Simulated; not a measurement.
# Magnetic state of hypothetical GdGe2Os2 from several starts, part 2 of 2

Does hypothetical GdGe2Os2 prefer parallel or opposed moments?

Plane-wave spin-polarised DFT; first run at PBE with U = 6 eV on Gd f; each input names its own settings.

So far: The starting structure; Coarse relaxation; Relaxation. The relaxed cell has a = 4.254, c = 10.086 Å (conventional setting).

In doubt: couplings from runs with rigid moments are approximate, which bears on exchange couplings and what follows from them.

## Step 4: Start 1: ferro +

Level of this step: PBE with U = 6 eV on Gd f; plane-wave spin-polarised DFT, collinear, default PAW files, self-consistent single point.

The density is converged from the given moments; the state reached depends on that start.

All moments start parallel, the simplest order.

The input, input.yaml:

```yaml
crystal:
  lattice:
    - [-2.12702343, 2.12702343, 5.04322501]
    - [2.12702343, -2.12702343, 5.04322501]
    - [2.12702343, 2.12702343, -5.04322501]
  atoms:
    - { symbol: Gd, position: [0.0, 0.0, 0.0], spin: 7.0 }
    - { symbol: Os, position: [0.25, 0.75, 0.5] }
    - { symbol: Os, position: [0.75, 0.25, 0.5] }
    - { symbol: Ge, position: [0.62681486, 0.62681486, 0.0] }
    - { symbol: Ge, position: [0.37318514, 0.37318514, 0.0] }
magnetization:
  spin_polarized: true
kpoints:
  mp_grid: { grid: [14, 14, 14] }
hamiltonian:
  xc: pbe
  hubbard: { sites: [{ species: Gd, l: f, u_eff: 6.0 }] }
scf:
  occupations: { method: fermi_dirac, width: 0.05 }
  lower_state_search: "off"
checkpoint:
  write: ground.run
  compress: false
  write_wavefunctions: false
  write_every: 100000
```

Launch:

```console
> dft run input.yaml --threads 2 --pin off --max-ram 5120MiB --backend cpu --events-out ev --progress --plain --runs-dir out
```

Numbers of over 12 decimals in the logs are rounded to 6 here.

The log of the run:

```text
[...]
Crystal: 5 atoms, lattice volume = 91.267 Å³
Basis set: ecut = 420 eV, 1753 PW (Γ)
Bands: 51, of which v1, the nominal top of the filled ones, is band 39 counted from 1 (38 counted from 0)
Symmetry: 16 space group operations
[...]
k-points: 244 of 2744
[...]
Starting moments: Σ|m| = 7 μB on 1 of 5 sites
[...]
SCF iter   1: F=—  HF=-40690.427105 eV  |F-HF|=—  |Δ(HF+E_count)|=         —  Δρ=1.74e-1 (↑1.53e-1 ↓1.74e-1)  dr2=2.62e0  dr2_m=2.19e1  M=7.479 μB ∫|m|=7.794 μB  β_m=1.00  ethr=3.10e-3  ⟨swp⟩=6.2  Hψ=81569  notcnv=0  defer=5
[...]
SCF iter  16: F=-40692.937277 eV  HF=-40692.937277 eV  |F-HF|=5.24e-10  |Δ(HF+E_count)|=   4.01e-8  Δρ=1.25e-6 (↑7.99e-7 ↓1.25e-6)  dr2=1.15e-9  dr2_m=6.02e-10  M=7.178 μB ∫|m|=7.350 μB  ethr=1.20e-10  ⟨swp⟩=1.0  Hψ=67117  notcnv=0
SCF 1 converged in 16 iterations: F = -40692.937277 eV  dr2 = 1.15e-9
[...]
SCF converged after 16 iterations
an eigenvalue changed by more than its tolerance at an iteration that met the thresholds in force, so the SCF went on 1 time: the last check found none over its tolerance
Magnetization: 7.1775 μB (42.5888 up, 35.4112 down)
Absolute magnetization: 7.3499 μB (∫|ρ↑−ρ↓|, with the PAW one-centre terms)
[...]
Per-site moments (μB) at R_I (Å): [(7.116155, 1.348350), (-0.026223, 1.016127), (-0.026223, 1.016127), (-0.00698416, 1.016127), (-0.00698416, 1.016127)]
Free energy (F): -40692.937277 eV
[...]
Internal energy: -40692.912951 eV  (E = F + TS)
E sigma→0 (E₀):  -40692.925114 eV
Entropy (-TS):   -0.024327 eV (-4.865 meV/atom)
Fermi energy:    16.739187 eV
[...]
Occupation matrices written to <dir>
```

The job ended after 1.8 min (2 threads of Arm Neoverse V2, shared host; peak memory 1.9 GiB; 3.5 min of CPU time).

Site moment by atom:

```
atom  site moment (μB)
 Gd1              7.12
 Os2             -0.03
 Os3             -0.03
 Ge4             -0.01
 Ge5             -0.01
```

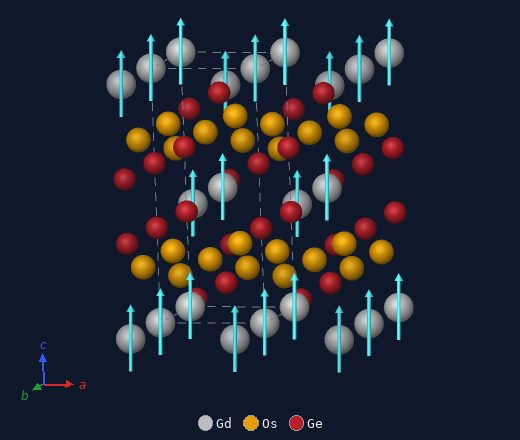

Site moment as arrows, the longest 7.12 μB. Up and down stand for the sign. Arrows give size and sign along the axis of quantisation, drawn up and down the page. 2×2×1 conventional cells are drawn. Some periodic images of atoms are drawn too.

The run ends ferromagnetic, with moments up to 7.12 μB.

## Step 5: Start 2: antiferro q=(0,0,1/2) +−

Wavevectors q are in fractions of the reciprocal vectors of the first cell as typed.

Now an order with opposed moments, at the same cutoff and smearing.

This order needs a doubled cell of 10 atoms.

input.yaml, the sections that differ from step 4:

```yaml
crystal:
  lattice:
    - [-2.12702343, 2.12702343, 5.04322501]
    - [2.12702343, -2.12702343, 5.04322501]
    - [4.25404686, 4.25404686, -10.08645002]
  atoms:
    - { symbol: Gd, position: [0.0, 0.0, 0.0], spin: 7.0 }
    - { symbol: Gd, position: [0.0, 0.0, 0.5], spin: -7.0 }
    - { symbol: Os, position: [0.25, 0.75, 0.25] }
    - { symbol: Os, position: [0.25, 0.75, 0.75] }
    - { symbol: Os, position: [0.75, 0.25, 0.25] }
    - { symbol: Os, position: [0.75, 0.25, 0.75] }
    - { symbol: Ge, position: [0.62681486, 0.62681486, 0.0] }
    - { symbol: Ge, position: [0.62681486, 0.62681486, 0.5] }
    - { symbol: Ge, position: [0.37318514, 0.37318514, 0.0] }
    - { symbol: Ge, position: [0.37318514, 0.37318514, 0.5] }
kpoints:
  mp_grid: { grid: [14, 14, 7] }
# magnetization, hamiltonian, scf, checkpoint: as in step 4
```

The log of the run:

```text
[...]
Crystal: 10 atoms, lattice volume = 182.534 Å³
Basis set: ecut = 420 eV, 3535 PW (Γ)
Bands: 102, of which v1, the nominal top of the filled ones, is band 78 counted from 1 (77 counted from 0)
Symmetry: 8 space group operations
[...]
k-points: 228 of 1372
[...]
Starting moments: Σ|m| = 14 μB on 2 of 10 sites
Starting magnetic order: antiferromagnet; a translation exchanges its spin sublattices: spin-degenerate at every k-point
[...]
SCF iter   1: F=—  HF=-81380.912297 eV  |F-HF|=—  |Δ(HF+E_count)|=         —  Δρ=1.64e-1 (↑1.64e-1 ↓1.64e-1)  dr2=5.54e0  dr2_m=4.38e1  M=0.000 μB ∫|m|=15.338 μB  β_m=1.00  ethr=3.10e-3  ⟨swp⟩=6.1  Hψ=72848  notcnv=0  defer=493
[...]
SCF iter  17: F=-81385.865028 eV  HF=-81385.865028 eV  |F-HF|=4.22e-10  |Δ(HF+E_count)|=   1.60e-9  Δρ=2.27e-7 (↑2.27e-7 ↓2.27e-7)  dr2=6.92e-10  dr2_m=9.86e-12  M=0.000 μB ∫|m|=14.511 μB  ethr=1.67e-12  ⟨swp⟩=1.6  Hψ=60468  notcnv=0
SCF 1 converged in 17 iterations: F = -81385.865028 eV  dr2 = 6.92e-10
[...]
SCF converged after 17 iterations
[...]
the last check of whether an eigenvalue changes by more than its tolerance under the output density was not made (no_room)
Magnetization: 0.0000 μB (78.0000 up, 78.0000 down)
Absolute magnetization: 14.5153 μB (∫|ρ↑−ρ↓|, with the PAW one-centre terms)
[...]
Per-site moments (μB) at R_I (Å): [(7.098304, 1.348350), (-7.098304, 1.348350), (3.158131241846627e-17, 1.016127), (-3.2442652116159163e-16, 1.016127), (-1.404066976202962e-16, 1.016127), (-7.034502582392435e-17, 1.016127), (-0.00074222, 1.016127), (0.00074222, 1.016127), (-0.00074222, 1.016127), (0.00074222, 1.016127)]
Free energy (F): -81385.865028 eV
[...]
Internal energy: -81385.814530 eV  (E = F + TS)
E sigma→0 (E₀):  -81385.839779 eV
Entropy (-TS):   -0.050498 eV (-5.050 meV/atom)
Fermi energy:    16.733785 eV
[...]
Occupation matrices written to <dir>
```

Elapsed: 3.9 min, on 2 threads; peak memory 4.6 GiB; 7.4 min of CPU time.

Site moment by atom:

```
atom  site moment (μB)
 Gd1              7.10
 Gd2             -7.10
 Os3              0.00
 Os4              0.00
 Os5              0.00
 Os6              0.00
 Ge7              0.00
 Ge8              0.00
 Ge9              0.00
Ge10              0.00
```

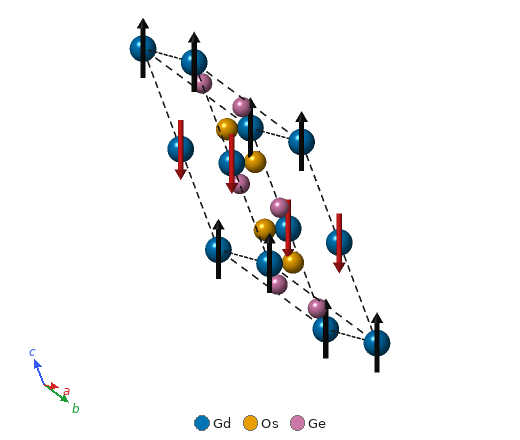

Site moment as arrows, the longest 7.10 μB. Up and down stand for the sign. Arrows give size and sign along the axis of quantisation, drawn up and down the page. The two directions have two colours. Some periodic images of atoms are drawn too.

The run ends antiferromagnetic, with moments up to 7.10 μB, 0.953 meV an atom above the first run in free energy.

## Step 6: Order 3, typed as antiferro q=(0,1/2,0) +−

This order needs a doubled cell of 10 atoms.

This run holds the same structure in another cell (b 5.872 → 11.744 Å, c 11.744 → 5.872 Å).

input.yaml, the sections that differ from step 5:

```yaml
crystal:
  lattice:
    - [-2.12702343, 2.12702343, 5.04322501]
    - [4.25404686, -4.25404686, 10.08645002]
    - [2.12702343, 2.12702343, -5.04322501]
  atoms:
    - { symbol: Gd, position: [0.0, 0.0, 0.0], spin: 7.0 }
    - { symbol: Gd, position: [0.0, 0.5, 0.0], spin: -7.0 }
    - { symbol: Os, position: [0.25, 0.375, 0.5] }
    - { symbol: Os, position: [0.25, 0.875, 0.5] }
    - { symbol: Os, position: [0.75, 0.125, 0.5] }
    - { symbol: Os, position: [0.75, 0.625, 0.5] }
    - { symbol: Ge, position: [0.62681486, 0.31340743, 0.0] }
    - { symbol: Ge, position: [0.62681486, 0.81340743, 0.0] }
    - { symbol: Ge, position: [0.37318514, 0.18659257, 0.0] }
    - { symbol: Ge, position: [0.37318514, 0.68659257, 0.0] }
kpoints:
  mp_grid: { grid: [14, 7, 14] }
# magnetization, hamiltonian, scf, checkpoint: as in step 5
```

The log of the run:

```text
Gd: projections on atomic orbitals take those of the free atom [Kr 4d10] 4f7 5s2 5p6 5d1 6s2, of charge +0.00 (hamiltonian.pseudopotentials.projection_atoms); the dataset's partial waves leave at most 2.5e-4 of an orbital's norm unspanned inside its sphere
Os: projections on atomic orbitals take those of the free atom [Kr 4d10 4f14] 5s2 5p6 5d6 6s2, of charge +0.00 (hamiltonian.pseudopotentials.projection_atoms); the dataset's partial waves leave at most 7.8e-5 of an orbital's norm unspanned inside its sphere
[...]
with nothing else changed it takes a maximum of at least 6.71 GiB, with nothing to spare, and 7.38 GiB leaves up to a tenth: --max-ram 7.38GiB where that set the maximum, else more of the term that did, and with no share typed, where 7.38 GiB is over 0.88 of the host's memory or its container's limit, a share of 0.88 or more that holds the maximum too (--max-ram-frac F), where one does; The budget is ten elevenths of [...]
```

Elapsed: 14 s, on 2 threads; peak memory 2.6 GiB.

The run ended with an error.

The program's message: “Error: memory limit exceeded: the `cold-start seed` phase needs 6.70 GiB against the run's memory maximum of 5.00 GiB; largest carriers: wavefunctions 4.03 GiB, hubbard atomic tables 2.18 GiB, unmodel …”

The program's reason: memory limit exceeded: the `cold-start seed` phase needs 6.70 GiB against the run's memory maximum of 5.00 GiB.

## Step 7: Run 4 (antiferro q=(1/2,1/2,1/2) +−)

A self-consistent run from these starting moments shows which magnetic state they lead to.

This order needs a doubled cell of 10 atoms.

This run holds the same structure in another cell (a 5.872 → 11.744 Å, b 5.872 → 10.086 Å, c 11.744 → 4.254 Å, α 137.5 → 90.0°, β 137.5 → 68.8°, γ 61.6 → 30.8°).

input.yaml, the sections that differ from step 6:

```yaml
crystal:
  lattice:
    - [-4.25404686, 4.25404686, 10.08645002]
    - [0.0, 0.0, 10.08645002]
    - [0.0, 4.25404686, 0.0]
  atoms:
    - { symbol: Gd, position: [0.0, 0.0, 0.0], spin: 7.0 }
    - { symbol: Gd, position: [0.5, 0.0, 0.0], spin: -7.0 }
    - { symbol: Os, position: [0.5, 0.75, 0.5] }
    - { symbol: Os, position: [0.0, 0.75, 0.5] }
    - { symbol: Os, position: [0.0, 0.25, 0.5] }
    - { symbol: Os, position: [0.5, 0.25, 0.5] }
    - { symbol: Ge, position: [0.0, 0.62681486, 0.0] }
    - { symbol: Ge, position: [0.5, 0.62681486, 0.0] }
    - { symbol: Ge, position: [0.0, 0.37318514, 0.0] }
    - { symbol: Ge, position: [0.5, 0.37318514, 0.0] }
kpoints:
  mp_grid: { grid: [7, 14, 14] }
# magnetization, hamiltonian, scf, checkpoint: as in step 6
```

The log of the run:

```text
[...]
Crystal: 10 atoms, lattice volume = 182.534 Å³
Basis set: ecut = 420 eV, 3529 PW (Γ), FFT grids on a1−a2−a3, a2, a3
Bands: 102, of which v1, the nominal top of the filled ones, is band 78 counted from 1 (77 counted from 0)
Symmetry: 16 space group operations
[...]
k-points: 144 of 1372
[...]
Starting moments: Σ|m| = 14 μB on 2 of 10 sites
[...]
Free energy (F): -81385.858110 eV
[...]
Internal energy: -81385.806911 eV  (E = F + TS)
E sigma→0 (E₀):  -81385.832511 eV
Entropy (-TS):   -0.051199 eV (-5.120 meV/atom)
Fermi energy:    16.734781 eV
[...]
Occupation matrices written to <dir>
[key lines of the parts left out:]
SCF converged after 15 iterations
Magnetization: 0.0000 μB (78.0000 up, 78.0000 down)
```

It took 2.4 min on 2 threads; peak memory 3.7 GiB; 4.6 min of CPU time.

The run ends antiferromagnetic, with moments up to 7.08 μB, 1.64 meV an atom above the first run in free energy.

## Step 8: Energies of the orders

Lowest of the starts tried; no proof of the ground state. Ranking, by row:

```
                 typed order        final state  order kept  energy over the lowest (meV an atom)  energy (meV a magnetic atom)  largest moment (μB)  net moment (μB a cell)  atoms
                     ferro +      ferromagnetic         yes                                     0                             0                7.116                   7.178      5
    antiferro q=(0,0,1/2) +-  antiferromagnetic         yes                                 0.953                         4.764                7.098                       0     10
antiferro q=(1/2,1/2,1/2) +-  antiferromagnetic         yes                                 1.644                         8.222                7.085                       0     10
```

## Step 9: Check by the couplings

Couplings from a run on the lowest state (rigid moments), for some of the shells:

```
 pair  distance (Å)  mean J (meV)  range within the shell (meV)
Gd–Gd          4.25         0.103                             0
Gd–Gd          5.87         0.450                             0
Gd–Gd          6.02       -0.0650                             0
Gd–Gd          8.41        0.0146                             0
Gd–Gd          8.51      -0.00713                             0
Gd–Gd          9.51      -0.00132                             0
Gd–Gd         10.09         0.171                             0
Gd–Gd         10.34       -7.3e-4                             0
```

With E = −Σ J e·e over ordered pairs, summed pair by pair out to 11.74 Å, the orders cost (meV a magnetic atom):

```
                 typed order  self-consistent  from the couplings
                     ferro +              0.0                 0.0
    antiferro q=(0,0,1/2) +-              4.8                 4.5
antiferro q=(1/2,1/2,1/2) +-              8.2                 7.7
```

## Step 10: Outcome

| Item | Value |
| --- | --- |
| lowest state found | ferromagnetic (typed ferro +) |
| largest site moment in that state | 7.12 μB |
| net moment a cell in that state | 7.18 μB |
| next state | antiferromagnetic, 4.76 meV a magnetic atom higher |

In words: Of the runs that finished, the ferromagnetic state from the start «ferro +» lies lowest, with moments up to 7.12 μB, 4.8 meV a magnetic atom below the next, an antiferromagnetic state. The moments on Gd change by no more than 1 % between the orders, so they keep their size. A coupling run on the lowest state with moments reads a negative rotation (-0.33 meV a cell at q = (0.07, -0.14, 0.14) of its cell, a point of a coarse mesh), so another order, collinear or not, may lie lower; for orders in the ranking the self-consistent energies outweigh this reading. The couplings rank the orders as the self-consistent runs do; the largest miss is 0.562 meV, on an order at 8.22 meV. Not in the ranking, since the run did not finish: «antiferro q=(0,1/2,0) +−». Over both relaxations the volume changed by +10.9 %. The shortest Gd–Gd distance went from 4.02 to 4.25 Å.

Caveats: Only free energies at a smearing of 0.05 eV are compared; with states at the Fermi level the differences shift at zero width. Only the starts of this study were tried; further patterns, canted and longer-period orders are not in the ranking. The program's own search for lower states was off in the run that this rests on. The 4f shell is half filled, so it carries no orbital moment to first order.

[Logs and program files are shortened in this print: banners, set-up blocks, solver, clock and traceback lines can be left out without a mark of their own.]

[Logs are printed without paths, hosts, clocks, repeated set-up lines and the standing remarks that a program may print on its own settings, such as how far it seeks lower states.]

[Hosts, paths, dates, database ids (printed as entryN), source tags and the programs' standing remarks are cut or masked in the printed files.]

[Where a cell is said to come from a database of computed structures, the database is the Materials Project.]
